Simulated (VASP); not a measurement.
## AlRu: energy above the lowest point against volume scale, fitted and tested on a withheld row

System: AlRu, 1 Al and 1 Ru in the cell, space group Pm-3m. From the study “AlRu: structure and properties in VASP”.

Method: AM05; plane waves and PAW (Al, Ru_pv); AM05; plane waves and PAW (Al, Ru_pv) (VASP 6.6.1). Settings shared by all rows: PAW datasets (Al, Ru_pv), PAW release PBE 64, 8×8×8 k-mesh, ENCUT 400 eV, ISMEAR 1, SIGMA 0.2 eV. Spin-orbit coupling is left out; it would split some degenerate bands. The k-sampling is coarse for a metal, so the Fermi level, pressures and the shape of the cell carry errors. With an odd electron count and no spin the cell is a metal by construction. No search among competing phases was made, and a listed structure need not be the one stable at ambient conditions. All values are for a static lattice at zero temperature.

Results; the value marked ? is withheld:

| volume scale | energy above the lowest point (meV/atom) |
| --- | --- |
| 0.94 | 38.59 |
| 0.96 | 17.00 |
| 0.98 | 4.38 |
| 1 | 0.00 |
| 1.02 | ? |
| 1.04 | 12.11 |
| 1.06 | 27.30 |

Q: Choose a law, fit it, and give the withheld energy above the lowest point (volume scale = 1.02).

**Law.** Energy against volume follows the Birch–Murnaghan form, which is a polynomial in the Eulerian strain: third order, a cubic in t = (V/1)^(−2/3) − 1. In symbols, E = c0 + c1 t + c2 t² + c3 t³, with energy above the lowest point in meV/atom.

**Fit.** Least squares on 6 rows gives c0 = -0.029887, c1 = 51.2306, c2 = 20355 and c3 = 4911.99.

| volume scale | t | computed | fit | computed − fit |
| --- | --- | --- | --- | --- |
| 0.94 | 0.042113 | 38.59 | 38.594 | -0.004 |
| 0.96 | 0.027588 | 17.00 | 16.979 | 0.021 |
| 0.98 | 0.01356 | 4.38 | 4.420 | -0.040 |
| 1 | 0 | 0.00 | -0.030 | 0.030 |
| 1.04 | -0.025808 | 12.11 | 12.121 | -0.011 |
| 1.06 | -0.038101 | 27.30 | 27.296 | 0.004 |

The slope vanishes at t = -0.001259, so the minimum lies at V = 1 × (1 + t)^(−3/2) = 1.002.

**Prediction.** At volume scale = 1.02, t = -0.013115, so the law predicts 2.788 meV/atom. The computed value is 2.79 meV/atom, within one unit of its last digit of the prediction. The row lies between fitted rows, so this is an interpolation. The miss is of the size of the rounding of the printed values.

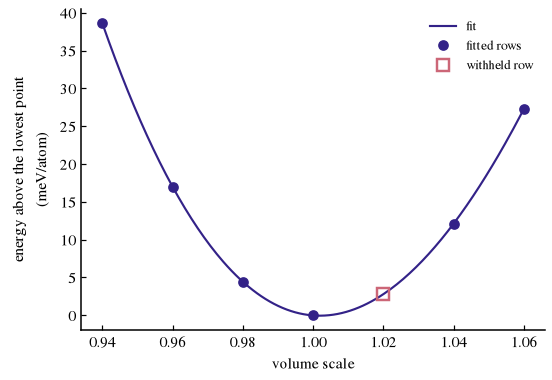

The rows, the fitted law and the withheld row.

Wall times in the study that this comes from, which may hold more runs than are used here (VASP, SCF, AM05, AlRu, 2 atoms, k-mesh 8×8×8, cutoff 400 eV): 7 runs, 12 to 14 s each, on 2 MPI ranks of AMD EPYC 7R43 (Zen 3), shared host.

[Hosts, paths, dates, database ids (printed as entryN), source tags and the programs' standing remarks are cut or masked in the printed files.]

[A measured line is paired with the nearest computed mode of its activity, which favours agreement.]

[In band tables of VASP the shares of atoms and orbitals are scaled to a sum of 1 inside the atoms' spheres.]
